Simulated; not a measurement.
# C24H20S2: single points with varied inputs

Aim: run C24H20S2 under a spread of inputs, and see what each costs and gives.

Computed with an electronic-structure code, Gaussian basis. Level: the settings change from run to run.

## 1. The relaxed structure

The structure was relaxed beforehand with PBE-D4/def2-SVP.

SMILES `S/C=C/c1ccc(/C=C/c2ccc(/C=C/c3ccc(S)cc3)cc2)cc1`, 46 atoms, charge 0, spin multiplicity 1.

Atoms are counted from 1 here; the program's logs count them from 0.

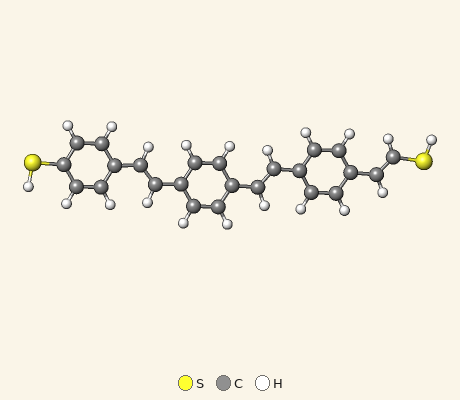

The geometry (sulfur yellow, carbon grey, hydrogen white).

Geometry (Å):

| atom | x (Å) | y (Å) | z (Å) |
| --- | --- | --- | --- |
| S1 | -11.0968 | -1.1484 | 1.3075 |
| C2 | -9.3611 | -0.8901 | 1.4500 |
| C3 | -8.5121 | -0.9942 | 0.3934 |
| C4 | -7.0611 | -0.8375 | 0.4263 |
| C5 | -6.3125 | -0.6422 | 1.6147 |
| C6 | -4.9288 | -0.4846 | 1.5767 |
| C7 | -4.2039 | -0.5118 | 0.3558 |
| C8 | -2.7583 | -0.3306 | 0.3776 |
| C9 | -1.9300 | -0.2388 | -0.7037 |
| C10 | -0.4847 | -0.0627 | -0.6934 |
| C11 | 0.2041 | 0.0814 | -1.9239 |
| C12 | 1.5872 | 0.2527 | -1.9692 |
| C13 | 2.3688 | 0.2859 | -0.7871 |
| C14 | 3.8112 | 0.4587 | -0.8925 |
| C15 | 4.7163 | 0.4783 | 0.1283 |
| C16 | 6.1604 | 0.6499 | 0.0158 |
| C17 | 6.8333 | 0.8530 | -1.2161 |
| C18 | 8.2177 | 1.0102 | -1.2759 |
| C19 | 8.9969 | 0.9716 | -0.0973 |
| S20 | 10.7585 | 1.1630 | -0.0894 |
| C21 | 8.3465 | 0.7715 | 1.1392 |
| C22 | 6.9597 | 0.6156 | 1.1860 |
| C23 | 1.6782 | 0.1419 | 0.4477 |
| C24 | 0.2987 | -0.0268 | 0.4930 |
| C25 | -4.9521 | -0.7211 | -0.8310 |
| C26 | -6.3354 | -0.8800 | -0.7933 |
| H27 | -11.4144 | -0.7434 | 2.5669 |
| H28 | -8.9942 | -0.6570 | 2.4618 |
| H29 | -8.9415 | -1.2092 | -0.6013 |
| H30 | -6.8227 | -0.6201 | 2.5897 |
| H31 | -4.3760 | -0.3334 | 2.5176 |
| H32 | -2.3188 | -0.2516 | 1.3869 |
| H33 | -2.3764 | -0.2912 | -1.7116 |
| H34 | -0.3730 | 0.0586 | -2.8620 |
| H35 | 2.0908 | 0.3629 | -2.9427 |
| H36 | 4.1812 | 0.5790 | -1.9253 |
| H37 | 4.3491 | 0.3484 | 1.1609 |
| H38 | 6.2599 | 0.8910 | -2.1542 |
| H39 | 8.7036 | 1.1662 | -2.2516 |
| H40 | 10.9009 | 1.3224 | -1.4339 |
| H41 | 8.9335 | 0.7382 | 2.0698 |
| H42 | 6.4704 | 0.4600 | 2.1606 |
| H43 | 2.2418 | 0.1632 | 1.3924 |
| H44 | -0.1908 | -0.1396 | 1.4719 |
| H45 | -4.4372 | -0.7670 | -1.8021 |
| H46 | -6.8870 | -1.0422 | -1.7329 |

## 2. B2PLYP/def2-mTZVP

This run has density fitting with def2-universal-jkfit, a point charge of 0.50 e beside it, the search for lower states set to full.

Contents of in.yaml:

```yaml
crystal:
  periodic: [false, false, false]
  atoms:
    - {symbol: S, position_ang: [-11.096822, -1.148362, 1.307524]}
    - {symbol: C, position_ang: [-9.361060, -0.890131, 1.449969]}
    - {symbol: C, position_ang: [-8.512075, -0.994248, 0.393444]}
    - {symbol: C, position_ang: [-7.061101, -0.837543, 0.426315]}
    - {symbol: C, position_ang: [-6.312549, -0.642178, 1.614732]}
    - {symbol: C, position_ang: [-4.928801, -0.484621, 1.576651]}
    - {symbol: C, position_ang: [-4.203861, -0.511755, 0.355760]}
    - {symbol: C, position_ang: [-2.758345, -0.330592, 0.377593]}
    - {symbol: C, position_ang: [-1.929990, -0.238818, -0.703693]}
    - {symbol: C, position_ang: [-0.484721, -0.062687, -0.693406]}
    - {symbol: C, position_ang: [0.204127, 0.081416, -1.923941]}
    - {symbol: C, position_ang: [1.587244, 0.252733, -1.969173]}
    - {symbol: C, position_ang: [2.368762, 0.285910, -0.787099]}
    - {symbol: C, position_ang: [3.811205, 0.458690, -0.892465]}
    - {symbol: C, position_ang: [4.716293, 0.478286, 0.128259]}
    - {symbol: C, position_ang: [6.160407, 0.649895, 0.015810]}
    - {symbol: C, position_ang: [6.833265, 0.852991, -1.216076]}
    - {symbol: C, position_ang: [8.217682, 1.010234, -1.275932]}
    - {symbol: C, position_ang: [8.996940, 0.971559, -0.097341]}
    - {symbol: S, position_ang: [10.758539, 1.162965, -0.089362]}
    - {symbol: C, position_ang: [8.346514, 0.771486, 1.139179]}
    - {symbol: C, position_ang: [6.959679, 0.615599, 1.186002]}
    - {symbol: C, position_ang: [1.678168, 0.141859, 0.447685]}
    - {symbol: C, position_ang: [0.298734, -0.026792, 0.493032]}
    - {symbol: C, position_ang: [-4.952144, -0.721077, -0.831020]}
    - {symbol: C, position_ang: [-6.335388, -0.879960, -0.793269]}
    - {symbol: H, position_ang: [-11.414373, -0.743429, 2.566901]}
    - {symbol: H, position_ang: [-8.994186, -0.657011, 2.461808]}
    - {symbol: H, position_ang: [-8.941550, -1.209163, -0.601291]}
    - {symbol: H, position_ang: [-6.822720, -0.620099, 2.589677]}
    - {symbol: H, position_ang: [-4.375961, -0.333371, 2.517612]}
    - {symbol: H, position_ang: [-2.318797, -0.251594, 1.386914]}
    - {symbol: H, position_ang: [-2.376352, -0.291239, -1.711649]}
    - {symbol: H, position_ang: [-0.373033, 0.058631, -2.861962]}
    - {symbol: H, position_ang: [2.090828, 0.362936, -2.942740]}
    - {symbol: H, position_ang: [4.181197, 0.578963, -1.925307]}
    - {symbol: H, position_ang: [4.349139, 0.348378, 1.160861]}
    - {symbol: H, position_ang: [6.259903, 0.891020, -2.154213]}
    - {symbol: H, position_ang: [8.703602, 1.166150, -2.251554]}
    - {symbol: H, position_ang: [10.900938, 1.322383, -1.433928]}
    - {symbol: H, position_ang: [8.933498, 0.738225, 2.069796]}
    - {symbol: H, position_ang: [6.470420, 0.459998, 2.160595]}
    - {symbol: H, position_ang: [2.241794, 0.163158, 1.392420]}
    - {symbol: H, position_ang: [-0.190825, -0.139613, 1.471918]}
    - {symbol: H, position_ang: [-4.437169, -0.767042, -1.802127]}
    - {symbol: H, position_ang: [-6.887031, -1.042170, -1.732920]}
basis:
  gaussian: {orbitals: def2-mTZVP, fitting: {mean_field: def2-universal-jkfit}, point_charges: [{charge: 0.50, position_ang: [13.862, 0.948, 0.002]}]}
hamiltonian: {xc: {name: B2PLYP}}
scf: {lower_state_search: full}
```

Run with:

```console
dft run in.yaml --threads 2 --pin off --events-out ev --progress --plain --max-ram 22528MiB --backend cuda --devices 0, --max-vram 18GiB
```

Output:

```text
Functional definition: B2PLYP
  name "B2PLYP"
  cite "Grimme, J. Chem. Phys. 124, 034108 (2006) doi:10.1063/1.2148954"
  cite "Becke, Phys. Rev. A 38, 3098 (1988) doi:10.1103/PhysRevA.38.3098"
  cite "Lee, Yang & Parr, Phys. Rev. B 37, 785 (1988) doi:10.1103/PhysRevB.37.785"
  parameter a = 0.53
  parameter c = 0.27
  exchange = (1 - a)*b88_x + a*exact_x
  correlation = (1 - c)*lyp_c + c*(mp2_os + mp2_ss)
2416 factors; integrals over basis functions are off by at most 5.7e-1 eV
mean field evaluation 1: about -46802.6245 eV, gradient 8.9e1 eV
mean field evaluation 2: about -46802.6143 eV, gradient 8.9e1 eV
mean field evaluation 4: about -46823.8620 eV, gradient 1.1e1 eV
mean field evaluation 8: about -46824.1747 eV, gradient 1.7e-1 eV
mean field evaluation 16: about -46824.1747 eV, gradient 5.1e-4 eV
mean field -46824.17466116 eV, -1720.7566802320 hartree, gradient 7.5e-6 eV, S^2 0.000000; 0 other end points of the search recorded, 0 dependent functions left out; unrestricted orbitals would lower it
34 core orbitals not correlated: weight in the atoms' cores, before any rotation towards them, 1.000 or more for the frozen orbitals, at most 0.000 for the correlated occupied ones
reference -46824.17509079 eV, -1720.7566960207 hartree; 64, 64 occupied and 462, 462 virtual orbitals, 2416 factors
second order -116.04522487 eV of doubles, -0.00000000 eV of singles
Total energy: -46855.50730150 eV, -1721.9081335267 hartree
```

It took 7.5 s on 1 × H100 (card shared with other runs) with 2 threads of AMD EPYC 7R13, shared host; peak host memory 2.5 GiB.

## 3. B97/pcseg-2

Set apart from the defaults: density fitting with def2-universal-jkfit.

Changes to in.yaml since step 2:

```diff
@@ -50,4 +50,5 @@
 basis:
-  gaussian: {orbitals: def2-mTZVP, fitting: {mean_field: def2-universal-jkfit}, point_charges: [{charge: 0.50, position_ang: [13.862, 0.948, 0.002]}]}
-hamiltonian: {xc: {name: B2PLYP}}
-scf: {lower_state_search: full}
+  gaussian: {orbitals: pcseg-2, fitting: {mean_field: def2-universal-jkfit}}
+hamiltonian: {xc: {name: B97}}
+scf: {omitted_lower_state_checks: [starts]}
+output: {forces: true}
```

The command is unchanged.

Output:

```text
Functional definition: B97
  name "B97"
  cite "Becke, J. Chem. Phys. 107, 8554 (1997) doi:10.1063/1.475007"
  parameter cx = 0.1943
  parameter cx0 = 0.8094
  parameter cx1 = 0.5073
  parameter cx2 = 0.7481
  parameter css0 = 0.1737
  parameter css1 = 2.3487
  parameter css2 = -2.4868
  parameter cos0 = 0.9454
  parameter cos1 = 0.7471
  parameter cos2 = -4.5961
  exchange = spin_sum(e_x_unif_s*poly(b97_u_x, cx0, cx1, cx2)) + cx*exact_x
  correlation = spin_sum(e_c_pw_same_spin*poly(b97_u_same, css0, css1, css2))
      + integral(e_c_pw_opposite_spin*poly(b97_u_opposite, cos0, cos1, cos2))
these checks for a lower state are left out or cut short: starts
2416 factors; integrals over basis functions are off by at most 1.2e0 eV
mean field evaluation 1: about -46830.5651 eV, gradient 1.4e2 eV
mean field evaluation 2: about -46454.4929 eV, gradient 3.0e2 eV
mean field evaluation 4: about -46873.9566 eV, gradient 4.8e1 eV
mean field evaluation 8: about -46882.0002 eV, gradient 2.0e0 eV
mean field evaluation 16: about -46882.0066 eV, gradient 3.0e-3 eV
mean field -46882.00664687 eV, -1722.8819665069 hartree, gradient 2.4e-5 eV, S^2 0.000000; 0 other end points of the search recorded, 0 dependent functions left out
the calculation of the forces begins
reference -46882.00672118 eV, -1722.8819692378 hartree; 98, 98 occupied and 970, 970 virtual orbitals, 2416 factors
Total energy: -46882.00672118 eV, -1722.8819692378 hartree
Atom 0 at   -11.096822    -1.148362     1.307524 Å, force    -0.055380     0.135224     0.426902 eV/Å
Atom 1 at    -9.361060    -0.890131     1.449969 Å, force     0.733349     0.052775    -0.140675 eV/Å
Atom 2 at    -8.512075    -0.994248     0.393444 Å, force    -0.730776    -0.032788     0.173191 eV/Å
Atom 3 at    -7.061101    -0.837543     0.426315 Å, force     0.493785     0.058671     0.023368 eV/Å
Atom 4 at    -6.312549    -0.642178     1.614732 Å, force    -0.069466    -0.010340     0.054542 eV/Å
Atom 5 at    -4.928801    -0.484621     1.576651 Å, force     0.087955     0.015421     0.045235 eV/Å
Atom 6 at    -4.203861    -0.511755     0.355760 Å, force    -0.467309    -0.050029    -0.037246 eV/Å
Atom 7 at    -2.758345    -0.330592     0.377593 Å, force     0.653560     0.087984    -0.103254 eV/Å
Atom 8 at    -1.929990    -0.238818    -0.703693 Å, force    -0.651140    -0.067692     0.104997 eV/Å
Atom 9 at    -0.484721    -0.062687    -0.693406 Å, force     0.458384     0.059821    -0.018794 eV/Å
Atom 10 at     0.204127     0.081416    -1.923941 Å, force    -0.128884    -0.014271    -0.024268 eV/Å
Atom 11 at     1.587244     0.252733    -1.969173 Å, force     0.126607     0.015704    -0.033222 eV/Å
Atom 12 at     2.368762     0.285910    -0.787099 Å, force    -0.461183    -0.056791     0.011513 eV/Å
Atom 13 at     3.811205     0.458690    -0.892465 Å, force     0.660952     0.066256     0.062709 eV/Å
Atom 14 at     4.716293     0.478286     0.128259 Å, force    -0.663311    -0.074309    -0.059186 eV/Å
Atom 15 at     6.160407     0.649895     0.015810 Å, force     0.476158     0.055530    -0.043500 eV/Å
Atom 16 at     6.833265     0.852991    -1.216076 Å, force    -0.045324     0.004898    -0.071383 eV/Å
Atom 17 at     8.217682     1.010234    -1.275932 Å, force     0.082109     0.010981    -0.029176 eV/Å
Atom 18 at     8.996940     0.971559    -0.097341 Å, force    -0.525977    -0.066196     0.087091 eV/Å
Atom 19 at    10.758539     1.162965    -0.089362 Å, force     0.014850     0.052452    -0.475477 eV/Å
Atom 20 at     8.346514     0.771486     1.139179 Å, force     0.092399     0.012351    -0.014929 eV/Å
Atom 21 at     6.959679     0.615599     1.186002 Å, force    -0.113201    -0.018672     0.056410 eV/Å
Atom 22 at     1.678168     0.141859     0.447685 Å, force     0.021926     0.002755     0.076340 eV/Å
Atom 23 at     0.298734    -0.026792     0.493032 Å, force    -0.015746    -0.014029     0.077330 eV/Å
Atom 24 at    -4.952144    -0.721077    -0.831020 Å, force     0.059323    -0.010053    -0.058193 eV/Å
Atom 25 at    -6.335388    -0.879960    -0.793269 Å, force    -0.088472    -0.008115    -0.042845 eV/Å
Atom 26 at   -11.414373    -0.743429     2.566901 Å, force     0.082564    -0.126070    -0.415984 eV/Å
Atom 27 at    -8.994186    -0.657011     2.461808 Å, force    -0.222475    -0.136630    -0.557559 eV/Å
Atom 28 at    -8.941550    -1.209163    -0.601291 Å, force     0.203977     0.102343     0.503606 eV/Å
Atom 29 at    -6.822720    -0.620099     2.589677 Å, force     0.279497    -0.010212    -0.494985 eV/Å
Atom 30 at    -4.375961    -0.333371     2.517612 Å, force    -0.284554    -0.078030    -0.462551 eV/Å
Atom 31 at    -2.318797    -0.251594     1.386914 Å, force    -0.234595    -0.043156    -0.509865 eV/Å
Atom 32 at    -2.376352    -0.291239    -1.711649 Å, force     0.237299     0.026718     0.508787 eV/Å
Atom 33 at    -0.373033     0.058631    -2.861962 Å, force     0.301197     0.012113     0.458632 eV/Å
Atom 34 at     2.090828     0.362936    -2.942740 Å, force    -0.264431    -0.057636     0.477287 eV/Å
Atom 35 at     4.181197     0.578963    -1.925307 Å, force    -0.198205    -0.062100     0.521814 eV/Å
Atom 36 at     4.349139     0.348378     1.160861 Å, force     0.197585     0.067771    -0.522517 eV/Å
Atom 37 at     6.259903     0.891020    -2.154213 Å, force     0.323582    -0.014361     0.473446 eV/Å
Atom 38 at     8.703602     1.166150    -2.251554 Å, force    -0.253764    -0.079481     0.496864 eV/Å
Atom 39 at    10.900938     1.322383    -1.433928 Å, force    -0.014352    -0.048837     0.439861 eV/Å
Atom 40 at     8.933498     0.738225     2.069796 Å, force    -0.301397     0.016424    -0.468403 eV/Å
Atom 41 at     6.470420     0.459998     2.160595 Å, force     0.254466     0.078716    -0.479644 eV/Å
Atom 42 at     2.241794     0.163158     1.392420 Å, force    -0.318446    -0.014261    -0.476007 eV/Å
Atom 43 at    -0.190825    -0.139613     1.471918 Å, force     0.279705     0.058899    -0.495117 eV/Å
Atom 44 at    -4.437169    -0.767042    -1.802127 Å, force    -0.295176     0.016082     0.492789 eV/Å
Atom 45 at    -6.887031    -1.042170    -1.732920 Å, force     0.282335     0.084170     0.462068 eV/Å
Dipole moment:    -0.084325     0.073890     0.056663 e Å
Checks for a lower state left out: starts
```

Run time: 16 s. Hardware: 1 × H100 (card shared with other runs) with 2 threads of AMD EPYC 7R13, shared host; peak host memory 1.7 GiB.

Largest force 0.752 eV/Å, dipole 0.60 D.

## 4. wPBEh/def2-SVPD

Set apart from the defaults: charge +1, multiplicity 2, density fitting with def2-universal-jkfit.

Changes to in.yaml since step 3:

```diff
@@ -50,5 +50,6 @@
 basis:
-  gaussian: {orbitals: pcseg-2, fitting: {mean_field: def2-universal-jkfit}}
-hamiltonian: {xc: {name: B97}}
-scf: {omitted_lower_state_checks: [starts]}
+  gaussian: {orbitals: def2-SVPD, fitting: {mean_field: def2-universal-jkfit}}
+total_charge: 1
+magnetization: {spin_polarized: true, initial_magnetization: 1}
+hamiltonian: {xc: {name: wPBEh}}
 output: {forces: true}
```

Same command.

Output:

```text
Functional definition: wPBEh
  name "wPBEh"
  cite "Heyd, Scuseria & Ernzerhof, J. Chem. Phys. 118, 8207 (2003) doi:10.1063/1.1564060"
  cite "Krukau, Vydrov, Izmaylov & Scuseria, J. Chem. Phys. 125, 224106 (2006) doi:10.1063/1.2404663"
  cite "Heyd & Scuseria, J. Chem. Phys. 120, 7274 (2004) doi:10.1063/1.1668634"
  cite "Ernzerhof & Perdew, J. Chem. Phys. 109, 3313 (1998) doi:10.1063/1.476928"
  cite "Perdew, Burke & Ernzerhof, Phys. Rev. Lett. 77, 3865 (1996) doi:10.1103/PhysRevLett.77.3865"
  parent pbe
  parameter a = 0.25
  parameter omega = 0.11/bohr
  exchange = wpbe_x - a*pbe_x_sr(omega) + a*exact_x_sr(omega)
  correlation = pbe_c
2416 factors; integrals over basis functions are off by at most 3.4e-1 eV
2416 factors; integrals over basis functions are off by at most 1.9e-7 eV
mean field evaluation 1: about -46777.2702 eV, gradient 8.2e1 eV
mean field evaluation 2: about -46151.3490 eV, gradient 2.5e2 eV
mean field evaluation 4: about -46777.2546 eV, gradient 6.7e1 eV
mean field evaluation 8: about -46819.8361 eV, gradient 2.0e-1 eV
mean field evaluation 16: about -46819.2922 eV, gradient 2.4e-1 eV
mean field -46819.85670861 eV, -1720.5979984028 hartree, gradient 2.9e-5 eV, S^2 0.763240; 2 other end points of the search recorded, 0 dependent functions left out
the calculation of the forces begins
reference -46819.85685003 eV, -1720.5980035998 hartree; 98, 97 occupied and 596, 597 virtual orbitals, 2416 factors
Total energy: -46819.85685003 eV, -1720.5980035998 hartree
Atom 0 at   -11.096822    -1.148362     1.307524 Å, force     0.643358     0.220292     0.247095 eV/Å
Atom 1 at    -9.361060    -0.890131     1.449969 Å, force    -0.251561    -0.049641     0.191227 eV/Å
Atom 2 at    -8.512075    -0.994248     0.393444 Å, force     0.264140    -0.025381    -0.277458 eV/Å
Atom 3 at    -7.061101    -0.837543     0.426315 Å, force    -0.264702    -0.021033     0.039294 eV/Å
Atom 4 at    -6.312549    -0.642178     1.614732 Å, force     0.424146     0.088292     0.217166 eV/Å
Atom 5 at    -4.928801    -0.484621     1.576651 Å, force    -0.363239    -0.036664     0.239019 eV/Å
Atom 6 at    -4.203861    -0.511755     0.355760 Å, force     0.344555     0.050351    -0.032006 eV/Å
Atom 7 at    -2.758345    -0.330592     0.377593 Å, force    -0.543287    -0.063322     0.478602 eV/Å
Atom 8 at    -1.929990    -0.238818    -0.703693 Å, force     0.557032     0.053073    -0.496386 eV/Å
Atom 9 at    -0.484721    -0.062687    -0.693406 Å, force    -0.402612    -0.050376     0.071429 eV/Å
Atom 10 at     0.204127     0.081416    -1.923941 Å, force     0.413553     0.061866    -0.263508 eV/Å
Atom 11 at     1.587244     0.252733    -1.969173 Å, force    -0.437277    -0.042626    -0.238388 eV/Å
Atom 12 at     2.368762     0.285910    -0.787099 Å, force     0.385117     0.040245     0.053277 eV/Å
Atom 13 at     3.811205     0.458690    -0.892465 Å, force    -0.532142    -0.024617    -0.438884 eV/Å
Atom 14 at     4.716293     0.478286     0.128259 Å, force     0.495420     0.023780     0.384234 eV/Å
Atom 15 at     6.160407     0.649895     0.015810 Å, force    -0.241742    -0.028003    -0.003577 eV/Å
Atom 16 at     6.833265     0.852991    -1.216076 Å, force     0.336510     0.056402    -0.207109 eV/Å
Atom 17 at     8.217682     1.010234    -1.275932 Å, force    -0.326692    -0.021034    -0.129329 eV/Å
Atom 18 at     8.996940     0.971559    -0.097341 Å, force     0.093454     0.004373     0.056479 eV/Å
Atom 19 at    10.758539     1.162965    -0.089362 Å, force    -0.610991    -0.033944    -0.303861 eV/Å
Atom 20 at     8.346514     0.771486     1.139179 Å, force    -0.337112    -0.050109     0.127368 eV/Å
Atom 21 at     6.959679     0.615599     1.186002 Å, force     0.306785     0.017996     0.167201 eV/Å
Atom 22 at     1.678168     0.141859     0.447685 Å, force    -0.439937    -0.075072     0.279315 eV/Å
Atom 23 at     0.298734    -0.026792     0.493032 Å, force     0.448740     0.049920     0.241560 eV/Å
Atom 24 at    -4.952144    -0.721077    -0.831020 Å, force    -0.401551    -0.062069    -0.224505 eV/Å
Atom 25 at    -6.335388    -0.879960    -0.793269 Å, force     0.398182     0.020347    -0.229078 eV/Å
Atom 26 at   -11.414373    -0.743429     2.566901 Å, force     0.048896    -0.110610    -0.236475 eV/Å
Atom 27 at    -8.994186    -0.657011     2.461808 Å, force    -0.129888    -0.052517    -0.305906 eV/Å
Atom 28 at    -8.941550    -1.209163    -0.601291 Å, force     0.134219     0.069306     0.317392 eV/Å
Atom 29 at    -6.822720    -0.620099     2.589677 Å, force     0.190103     0.003587    -0.314988 eV/Å
Atom 30 at    -4.375961    -0.333371     2.517612 Å, force    -0.202394    -0.056209    -0.283497 eV/Å
Atom 31 at    -2.318797    -0.251594     1.386914 Å, force    -0.144780    -0.021171    -0.316947 eV/Å
Atom 32 at    -2.376352    -0.291239    -1.711649 Å, force     0.146609     0.017111     0.317687 eV/Å
Atom 33 at    -0.373033     0.058631    -2.861962 Å, force     0.217798     0.008589     0.281872 eV/Å
Atom 34 at     2.090828     0.362936    -2.942740 Å, force    -0.195759    -0.038491     0.299693 eV/Å
Atom 35 at     4.181197     0.578963    -1.925307 Å, force    -0.119352    -0.038297     0.332494 eV/Å
Atom 36 at     4.349139     0.348378     1.160861 Å, force     0.118180     0.044170    -0.315859 eV/Å
Atom 37 at     6.259903     0.891020    -2.154213 Å, force     0.216157    -0.010837     0.277094 eV/Å
Atom 38 at     8.703602     1.166150    -2.251554 Å, force    -0.186248    -0.051613     0.310190 eV/Å
Atom 39 at    10.900938     1.322383    -1.433928 Å, force     0.004301    -0.029086     0.270570 eV/Å
Atom 40 at     8.933498     0.738225     2.069796 Å, force    -0.202996     0.007628    -0.283850 eV/Å
Atom 41 at     6.470420     0.459998     2.160595 Å, force     0.175221     0.050821    -0.285954 eV/Å
Atom 42 at     2.241794     0.163158     1.392420 Å, force    -0.216046    -0.021736    -0.295565 eV/Å
Atom 43 at    -0.190825    -0.139613     1.471918 Å, force     0.194302     0.053919    -0.301872 eV/Å
Atom 44 at    -4.437169    -0.767042    -1.802127 Å, force    -0.207142     0.019242     0.293323 eV/Å
Atom 45 at    -6.887031    -1.042170    -1.732920 Å, force     0.200674     0.053149     0.291423 eV/Å
Dipole moment:    -0.488235     0.034808     0.100084 e Å
```

Wall time 23 s (1 × H100 (card shared with other runs) with 2 threads of AMD EPYC 7R13, shared host); peak host memory 1.7 GiB.

Largest force 0.748 eV/Å, ⟨S²⟩ 0.763.

(Continued in part 2 of 2.)
